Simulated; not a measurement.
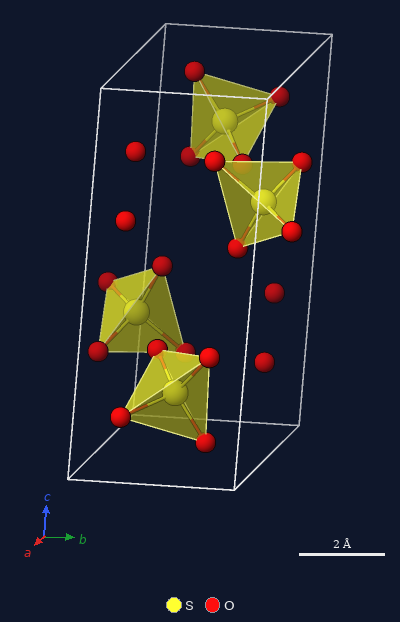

**Figure 1.** The structure (polyhedral view of the cell of the calculation, seen slightly off an axis; polyhedra are completed across the faces of the cell).

# Run report: SO₃, field-gradient calculation

- system: SO₃ (16 atoms in the cell)
- method: DFT, r2SCAN, plane-wave PAW, default files, scalar-relativistic, no spin polarisation

It belongs to a series of runs on one base structure; here: functional r2SCAN at the relaxed positions. Figures and captions count atoms from 1; the log counts them from 0 in places.

**The program's output**
```
Engine: dft, x86_64-unknown-linux-gnu
Pseudopotentials: kind: paw
Pseudopotential: S, paw, valence charge 6, recommended cutoff 500 eV (meta_gga), S.paw
Pseudopotential: O, paw, valence charge 6, recommended cutoff 500 eV (meta_gga), O.paw
Functional definition: r2SCAN
  parameter k0 = 0.174
  parameter k1 = 0.065
  parameter a1 = 4.9479
  exchange = r2scan_x(k0 = k0, k1 = k1, a1 = a1)
  correlation = r2scan_c
Crystal: 16 atoms, lattice volume = 220.455 Å³
Basis set: ecut = 500 eV, 5625 PW (Γ), exchange–correlation on 192×120×288 points (64 copies of the dense FFT grid, shifted against one another)
Bands: 64, of which v1, the nominal top of the filled ones, is band 48 counted from 1 (47 counted from 0)
Symmetry: 4 space group operations
Space group: P21/c (ITA 14), of the structure as read, at distance tolerance 6.0e-5 Å
k-points: 32 of 105
Non-local potential: S, projectors of the file, l = 0: 2, l = 1: 2, l = 2: 2
Non-local potential: O, projectors of the file, l = 0: 2, l = 1: 2, l = 2: 1
PAW form: soft (Blöchl's): semilocal exchange-correlation on the pseudo side does not see the compensation charge
PAW frozen core: S, regenerated for the run's functional (the file was generated under x = pbe(κ = 0.804, μ = 0.2195149727645171), c = pbe(β = 0.06672455060314922))
PAW frozen core: O, regenerated for the run's functional (the file was generated under x = pbe(κ = 0.804, μ = 0.2195149727645171), c = pbe(β = 0.06672455060314922))
PAW one-centre angular grid: S, 302 points (default); XC on 160 Gauss nodes
PAW one-centre angular grid: O, 302 points (default); XC on 160 Gauss nodes
Initial density: superposition of atomic densities (neutral atoms: chi_scale 0, normalization atom), corrected by the library's trained network
Initial wavefunctions: pseudopotential atomic-orbital guess
Functional: x = r2scan, c = r2scan; τ floored in thin density (d = 2e-4 eV/Å³)
SCF iter   1: F=—  HF=-10432.661391 eV  |F-HF|=—  |Δ(HF+E_count)|=         —  Δρ=9.56e-3  dr2=2.29e-1  dr2_τ=1.81e0  ethr=1.77e-3  ⟨swp⟩=6.9  Hψ=9851  notcnv=0  defer=116
preconditioner: auto → Resta (q_TF=auto, 2.375 Å⁻¹)  ε∞=3.0  [insulator: Δε(μ)=5.944 eV  Ē_g=17.213 eV  σ=0.010 eV  W_gap=1.00  n_scr=50 (ndim 8)  ℏωp=24.5 eV  f_vac=0.194  D(μ)=0.00/eV (n_scr^D=0)  ε∞_Penn≈3.0]
SCF iter   2: F=—  HF=-10432.855474 eV  |F-HF|=—  |Δ(HF+E_count)|=   1.94e-1  Δρ=5.12e-3  dr2=2.27e-2  dr2_τ=7.38e-3  ethr=2.38e-4  ⟨swp⟩=3.0  Hψ=4149  notcnv=0  defer=304
SCF iter   3: F=—  HF=-10432.846670 eV  |F-HF|=—  |Δ(HF+E_count)|=   8.80e-3  Δρ=1.68e-3  dr2=3.18e-3  dr2_τ=5.01e-4  ethr=2.36e-5  ⟨swp⟩=2.0  Hψ=3061  notcnv=0  defer=304
SCF iter   4: F=—  HF=-10432.844799 eV  |F-HF|=—  |Δ(HF+E_count)|=   1.87e-3  Δρ=4.46e-4  dr2=3.06e-4  dr2_τ=5.53e-5  ethr=3.31e-6  ⟨swp⟩=2.0  Hψ=3456  notcnv=0  defer=304
SCF iter   5: F=—  HF=-10432.844801 eV  |F-HF|=—  |Δ(HF+E_count)|=   1.82e-6  Δρ=1.92e-4  dr2=5.25e-5  dr2_τ=8.22e-6  ethr=3.19e-7  ⟨swp⟩=2.0  Hψ=2756  notcnv=0  defer=304
SCF iter   6: F=—  HF=-10432.844865 eV  |F-HF|=—  |Δ(HF+E_count)|=   6.38e-5  Δρ=3.66e-5  dr2=4.01e-6  dr2_τ=2.55e-7  ethr=5.47e-8  ⟨swp⟩=2.0  Hψ=2829  notcnv=0  defer=304
SCF iter   7: F=—  HF=-10432.844867 eV  |F-HF|=—  |Δ(HF+E_count)|=   1.92e-6  Δρ=1.03e-5  dr2=2.07e-7  dr2_τ=2.06e-8  ethr=4.18e-9  ⟨swp⟩=2.0  Hψ=3049  notcnv=0  defer=304
SCF iter   8: F=-10432.844867 eV  HF=-10432.844867 eV  |F-HF|=1.16e-8  |Δ(HF+E_count)|=   9.44e-8  Δρ=3.79e-6  dr2=2.92e-8  dr2_τ=2.79e-9  ethr=1.04e-10  ⟨swp⟩=13.0  Hψ=10075  notcnv=0
SCF 1 converged in 8 iterations: F = -10432.844867 eV  dr2 = 2.92e-8
  greatest PAW one-centre occupation: 0.891 electrons in one spin orbital (limit 2), on the O atom at site 11 (counted from 0), in its partial waves of l = 0
SCF converged after 8 iterations
Free energy (F): -10432.844867 eV
Harris-Foulkes:  -10432.844867 eV  (|F-HF|=1.16e-8)
Internal energy: -10432.844867 eV  (E = F + TS)
E sigma→0 (E₀):  -10432.844867 eV
Fermi energy:    3.059443 eV
--- Per-component energies (eV) ---
  E_band       = -743.210587
  E_kinetic    = 2576.885143
  E_local      = -6973.339631  (includes V_loc(G=0)·N_el)
  E_nonlocal   = 672.315830
  E_hartree    = 2496.540899
  E_xc         = -1242.554505
  E_vxc        = -1652.853090  (∫ρ·V_xc dr)
  E_paw        = -4359.473596  (= ΣΔE_a)
  E_vpaw       = -467.503954  (= ΣTr[D̂ρ^β])
  E_aug_tail   = 0.011890  (compensation charges beyond the density's cutoff)
  E_vtau       = 108.189697  (kinetic-family band-sum trace: ∫τ·v_τ [+ j·A + Jᵃ·Aᵃ] dr)
  E_ewald      = -3602.408539
  E_core_change = -0.822358  (= ΣΔE_core)
  E_smearing   = -0.000000  (= −TS)
  E_closure    = -0.000000  (closes the sum)
  Σ components = -10432.844867   (vs F -10432.844867, Δ=0.00e0)
--- Forces (eV/Å), atoms counted from 1 ---
  atom   1  S      0.20748505    -0.00602938     0.07384728
  atom   2  S     -0.20748505    -0.00602938    -0.07384728
  atom   3  S     -0.20748505     0.00602938    -0.07384728
  atom   4  S      0.20748505     0.00602938     0.07384728
  atom   5  O     -0.17720832     0.00091845     0.43139069
  atom   6  O      0.17720832     0.00091845    -0.43139069
  atom   7  O      0.17720832    -0.00091845    -0.43139069
  atom   8  O     -0.17720832    -0.00091845     0.43139069
  atom   9  O     -0.16658768    -0.40813497    -0.80157646
  atom  10  O      0.16658768    -0.40813497     0.80157646
  atom  11  O      0.16658768     0.40813497     0.80157646
  atom  12  O     -0.16658768     0.40813497    -0.80157646
  atom  13  O     -0.66064765     0.40750814     0.49296386
  atom  14  O      0.66064765     0.40750814    -0.49296386
  atom  15  O      0.66064765    -0.40750814    -0.49296386
  atom  16  O     -0.66064765    -0.40750814     0.49296386
  max |Σ_I F_I| component: 5.55e-17 eV/Å
--- Stress (GPa, compression-positive) ---
       -3.646038       0.000000       0.606628
        0.000000      -2.744918       0.000000
        0.606628       0.000000      -5.008868
  P = ⅓ Tr σ = -3.7999 GPa (-37.999 kbar)
--- PAW observables at the nuclei: V_zz in 10²¹ V/m², potentials from the cell's mean, atoms counted from 1 ---
  atom   1  S  V_zz =   -10.375001   η = 0.4121   by run symmetry: allowed   C_q = +17.4101 MHz
            electrostatic potential = -1620.623383 V   contact ρ = 19728.120070 e/Å³
  atom   2  S  V_zz =   -10.375001   η = 0.4121   by run symmetry: allowed   C_q = +17.4101 MHz
            electrostatic potential = -1620.623383 V   contact ρ = 19728.120070 e/Å³
  atom   3  S  V_zz =   -10.375001   η = 0.4121   by run symmetry: allowed   C_q = +17.4101 MHz
            electrostatic potential = -1620.623383 V   contact ρ = 19728.120070 e/Å³
  atom   4  S  V_zz =   -10.375001   η = 0.4121   by run symmetry: allowed   C_q = +17.4101 MHz
            electrostatic potential = -1620.623383 V   contact ρ = 19728.120070 e/Å³
  atom   5  O  V_zz =   +17.613775   η = 0.7137   by run symmetry: allowed   C_q = -10.8945 MHz
            electrostatic potential = -615.259173 V   contact ρ = 2154.799797 e/Å³
  atom   6  O  V_zz =   +17.613775   η = 0.7137   by run symmetry: allowed   C_q = -10.8945 MHz
            electrostatic potential = -615.259173 V   contact ρ = 2154.799797 e/Å³
  atom   7  O  V_zz =   +17.613775   η = 0.7137   by run symmetry: allowed   C_q = -10.8945 MHz
            electrostatic potential = -615.259173 V   contact ρ = 2154.799797 e/Å³
  atom   8  O  V_zz =   +17.613775   η = 0.7137   by run symmetry: allowed   C_q = -10.8945 MHz
            electrostatic potential = -615.259173 V   contact ρ = 2154.799797 e/Å³
  atom   9  O  V_zz =   +12.193442   η = 0.1197   by run symmetry: allowed   C_q = -7.5419 MHz
            electrostatic potential = -617.048866 V   contact ρ = 2156.045699 e/Å³
  atom  10  O  V_zz =   +12.193442   η = 0.1197   by run symmetry: allowed   C_q = -7.5419 MHz
            electrostatic potential = -617.048866 V   contact ρ = 2156.045699 e/Å³
  atom  11  O  V_zz =   +12.193442   η = 0.1197   by run symmetry: allowed   C_q = -7.5419 MHz
            electrostatic potential = -617.048866 V   contact ρ = 2156.045699 e/Å³
  atom  12  O  V_zz =   +12.193442   η = 0.1197   by run symmetry: allowed   C_q = -7.5419 MHz
            electrostatic potential = -617.048866 V   contact ρ = 2156.045699 e/Å³
  atom  13  O  V_zz =   +12.197095   η = 0.1078   by run symmetry: allowed   C_q = -7.5442 MHz
            electrostatic potential = -617.040543 V   contact ρ = 2156.021624 e/Å³
  atom  14  O  V_zz =   +12.197095   η = 0.1078   by run symmetry: allowed   C_q = -7.5442 MHz
            electrostatic potential = -617.040543 V   contact ρ = 2156.021624 e/Å³
  atom  15  O  V_zz =   +12.197095   η = 0.1078   by run symmetry: allowed   C_q = -7.5442 MHz
            electrostatic potential = -617.040543 V   contact ρ = 2156.021624 e/Å³
  atom  16  O  V_zz =   +12.197095   η = 0.1078   by run symmetry: allowed   C_q = -7.5442 MHz
            electrostatic potential = -617.040543 V   contact ρ = 2156.021624 e/Å³
--- Band table (eV; the first three rows and the last of 32) ---
  k-point 0: bands = ["-24.0118", "-23.9767", "-22.1646", "-22.1606", "-20.0007", "-19.9609", "-19.5196", "-19.5003", "-19.4890", "-19.4465", "-19.4418", "-19.4284", "-11.6225", "-11.5973", "-8.7491", "-8.7487", "-6.8839", "-6.4202", "-5.3958", "-5.1654", "-5.0017", "-4.7703", "-4.6137", "-4.4569", "-4.3043", "-4.0905", "-3.4271", "-3.3735", "-3.1797", "-3.0876", "-2.5176", "-2.3818", "-2.0137", "-1.6921", "-1.4994", "-1.4337", "-1.3687", "-1.0506", "-0.7928", "-0.7525", "-0.6581", "-0.5110", "-0.4970", "-0.3746", "-0.2200", "-0.0560", "-0.0060", "0.0597", "5.9917", "6.7162", "7.6613", "7.8598", "8.5404", "8.8889", "8.9975", "9.0710", "9.7585", "10.0451", "10.0898", "10.1186", "10.3719", "10.6188", "11.5158", "12.1152"]
  k-point 1: bands = ["-24.0032", "-23.9856", "-22.1636", "-22.1615", "-19.9904", "-19.9704", "-19.5153", "-19.5065", "-19.4772", "-19.4572", "-19.4387", "-19.4316", "-11.6162", "-11.6035", "-8.7490", "-8.7488", "-6.7807", "-6.5509", "-5.3471", "-5.2341", "-4.9499", "-4.8354", "-4.5610", "-4.4861", "-4.2545", "-4.1462", "-3.4079", "-3.3813", "-3.1283", "-3.0911", "-2.3978", "-2.2538", "-2.1256", "-1.8779", "-1.4898", "-1.4629", "-1.2764", "-1.1317", "-0.7994", "-0.7805", "-0.5950", "-0.5238", "-0.4773", "-0.4177", "-0.1740", "-0.0932", "0.0235", "0.0554", "6.1861", "6.5496", "7.7130", "7.8121", "8.5965", "8.7577", "9.0291", "9.0579", "9.8367", "9.9519", "10.0963", "10.2270", "10.4037", "10.4831", "11.6589", "12.0054"]
  k-point 2: bands = ["-23.9300", "-23.8955", "-22.2628", "-22.2541", "-19.9757", "-19.9396", "-19.5408", "-19.5179", "-19.5046", "-19.4616", "-19.4512", "-19.4361", "-11.4928", "-11.4673", "-9.0349", "-8.9918", "-6.6063", "-6.2298", "-5.4847", "-5.2929", "-4.9662", "-4.8929", "-4.8199", "-4.7047", "-4.0015", "-3.8509", "-3.7227", "-3.6820", "-2.8967", "-2.7105", "-2.4512", "-2.2420", "-1.9751", "-1.7106", "-1.5743", "-1.5414", "-1.3633", "-1.0411", "-0.7231", "-0.6625", "-0.6398", "-0.5167", "-0.4915", "-0.4426", "-0.1994", "-0.0752", "-0.0422", "0.0048", "6.2158", "6.7783", "7.6840", "7.8378", "8.5926", "8.8196", "8.8770", "8.9324", "9.8582", "10.0502", "10.1364", "10.2440", "10.5950", "10.7906", "11.2745", "12.2921"]
  k-point 31: bands = ["-23.3271", "-23.3172", "-22.9204", "-22.9137", "-19.8044", "-19.7941", "-19.6861", "-19.6803", "-19.5207", "-19.5079", "-19.4900", "-19.4791", "-10.6585", "-10.6418", "-10.1059", "-10.0804", "-5.7325", "-5.6760", "-5.6044", "-5.5735", "-5.3759", "-5.3481", "-5.1891", "-5.1318", "-3.9094", "-3.8856", "-3.7371", "-3.7192", "-2.4547", "-2.3953", "-2.2708", "-2.2385", "-1.7779", "-1.6987", "-1.4868", "-1.4550", "-1.0177", "-0.9639", "-0.8160", "-0.7986", "-0.4638", "-0.4238", "-0.3744", "-0.3712", "-0.1805", "-0.1566", "-0.0722", "-0.0651", "7.0767", "7.0960", "7.2981", "7.3373", "8.7713", "8.7899", "8.7940", "8.8495", "10.1525", "10.2728", "10.3032", "10.3748", "11.5299", "11.6723", "11.7808", "12.1518"]
--- Löwdin populations: 16 sites ---
  site symbol       q [e]
     0      S      3.5351
     1      S      3.5351
     2      S      3.5351
     3      S      3.5351
     4      O      6.6451
     5      O      6.6451
     6      O      6.6451
     7      O      6.6451
     8      O      6.6433
     9      O      6.6433
    10      O      6.6433
    11      O      6.6433
    12      O      6.6433
    13      O      6.6433
    14      O      6.6433
    15      O      6.6433
  spilling = 0.022217 (of n_electrons = 96.000000)
```

**File populations.tsv**
```
# site	symbol	l	j	q
# orbitals = lowdin
# n_electrons = 96.000000
# spilling = 0.022217
0	S	0_3S	-	1.014991
0	S	1_3P	-	2.520100
1	S	0_3S	-	1.014991
1	S	1_3P	-	2.520100
2	S	0_3S	-	1.014991
2	S	1_3P	-	2.520100
3	S	0_3S	-	1.014991
3	S	1_3P	-	2.520100
4	O	0_2S	-	1.777027
4	O	1_2P	-	4.868072
5	O	0_2S	-	1.777027
5	O	1_2P	-	4.868072
6	O	0_2S	-	1.777027
6	O	1_2P	-	4.868072
7	O	0_2S	-	1.777027
7	O	1_2P	-	4.868072
8	O	0_2S	-	1.794334
8	O	1_2P	-	4.848977
9	O	0_2S	-	1.794334
9	O	1_2P	-	4.848977
10	O	0_2S	-	1.794334
10	O	1_2P	-	4.848977
11	O	0_2S	-	1.794334
11	O	1_2P	-	4.848977
12	O	0_2S	-	1.794007
12	O	1_2P	-	4.849280
13	O	0_2S	-	1.794007
13	O	1_2P	-	4.849280
14	O	0_2S	-	1.794007
14	O	1_2P	-	4.849280
15	O	0_2S	-	1.794007
15	O	1_2P	-	4.849280
```

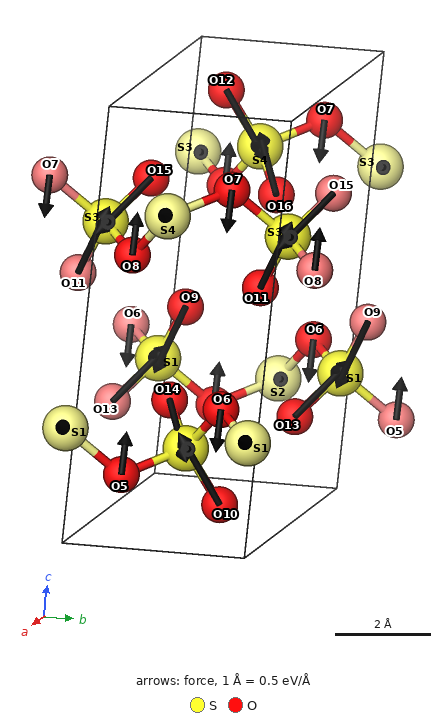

**Figure 2.** Forces on the atoms as black arrows (ball-and-stick view of the cell of the calculation, seen slightly off an axis; neighbours outside the cell are drawn fainter; atoms are numbered from 1 in the order of the input). The largest act on O13, O14, O15, O16 (0.92 eV/Å); O9, O10, O11, O12 (0.91 eV/Å); O5, O6, O7, O8 (0.47 eV/Å). The geometry is not a stationary point of this energy.

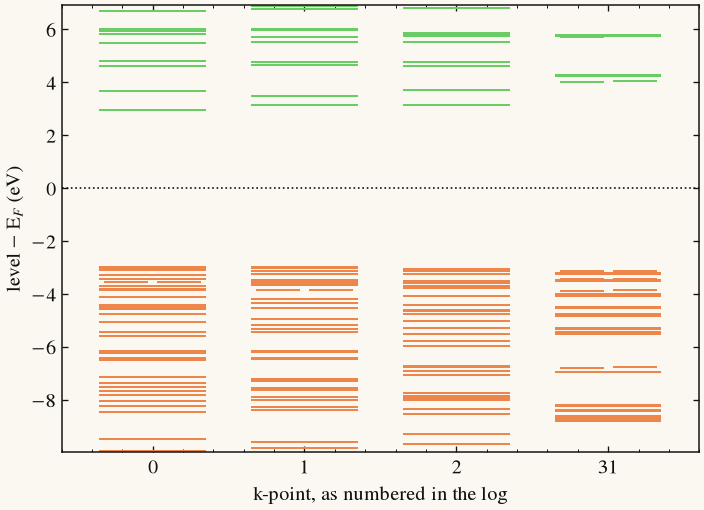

**Figure 3.** Kohn–Sham levels near the Fermi level (dotted) at the few k-points that the log prints; levels within 0.02 eV of each other stand side by side. Among these points the highest filled and lowest empty levels are 5.93 eV apart; the gap on the full mesh, 5.87 eV, has an edge at a point that isn't printed.

The run was set up as follows.

**Input**
```yaml
crystal:
  lattice:
    - [6.2, 0.0, 0.0]
    - [0.0, 4.06, 0.0]
    - [-3.1582361208, 0.0, 8.757947511]
  atoms:
    - { symbol: S, position: [0.1793602443, 0.0343397341, 0.2932175397] }
    - { symbol: S, position: [0.8206397557, 0.5343397341, 0.2067824603] }
    - { symbol: S, position: [0.8206397557, 0.9656602659, 0.7067824603] }
    - { symbol: S, position: [0.1793602443, 0.4656602659, 0.7932175397] }
    - { symbol: O, position: [0.0034715811, 0.2842661098, 0.1674649143] }
    - { symbol: O, position: [0.9965284189, 0.7842661098, 0.3325350857] }
    - { symbol: O, position: [0.9965284189, 0.7157338902, 0.8325350857] }
    - { symbol: O, position: [0.0034715811, 0.2157338902, 0.6674649143] }
    - { symbol: O, position: [0.2851679536, 0.2029427999, 0.4333042842] }
    - { symbol: O, position: [0.7148320464, 0.7029427999, 0.0666957158] }
    - { symbol: O, position: [0.7148320464, 0.7970572001, 0.5666957158] }
    - { symbol: O, position: [0.2851679536, 0.2970572001, 0.9333042842] }
    - { symbol: O, position: [0.2944184664, 0.8654000692, 0.2066206178] }
    - { symbol: O, position: [0.7055815336, 0.3654000692, 0.2933793822] }
    - { symbol: O, position: [0.7055815336, 0.1345999308, 0.7933793822] }
    - { symbol: O, position: [0.2944184664, 0.6345999308, 0.7066206178] }
kpoints:
  mp_grid: { grid: [5, 7, 3] }
scf:
  occupations: { method: fermi_dirac, width: 0.01 }
hamiltonian:
  xc: r2scan
  pseudopotentials: { kind: paw }
output:
  forces: true
  stress: true
  populations: true
  efg:
    quadrupole_moments_barn: { S: -0.0694, O: -0.02558 }
    contact_densities: true
```

Run as:
```bash
dft run input.yaml --threads 4 --pin off --max-ram 8192MiB --backend cpu --events-out ev --progress --plain --runs-dir out
```

**Results in brief**

```tsv
quantity	value
outcome	converged
space group (tolerance 0.01 Å)	P2₁/c (14)
electrons treated	96
free energy	−10432.8449 eV
Fermi energy	3.059 eV
gap on the k-point mesh	5.87 eV
pressure	−3.80 GPa
field gradient V_zz (10²¹ V/m²)	S −10.38, S −10.38, S −10.38, S −10.38, O 17.61, O 17.61, O 17.61, O 17.61 (the first 8 of 16 sites)
largest force (length of the vector)	0.920 eV/Å
hardware	4 threads of Intel Xeon @ 2.50GHz (Skylake/Cascade Lake), 256 GiB of memory available, shared host
wall time	30 s (CPU time 1.8 min)
peak memory	1.3 GiB
```
